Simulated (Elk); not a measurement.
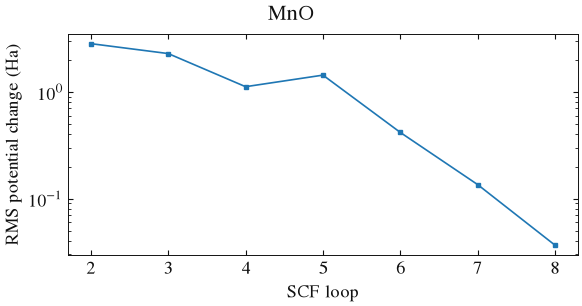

The plot shows the SCF loops of a calculation: RMS potential change. The target for the potential change is 10⁻⁶ Ha, and the program also tests an averaged energy change.

The run: MnO (P1, 4 atoms in the cell; equal xy, yz and zx shear strains of −3 %), by DFT, PBE, all-electron APW+lo, Dirac cores, scalar-relativistic bands in Elk; R·Gmax 8, smearing of 0.054 eV, 10×10×6 k-mesh, collinear spins.

> Did the calculation converge?

It was still iterating, at step 8, when the time limit ended it. The potential change is still falling at the last step (down to 0.04).

> Read the potential change at the first and at the last step drawn.

It starts near 2.8 and ends near 0.04 Ha.

Timing: the Elk run behind this (4 atoms in its input) was stopped at its time limit after 60 min of wall time on one thread of Arm Neoverse V2. Launch command: `OMP_NUM_THREADS=1 elk`. The host was shared with other jobs.
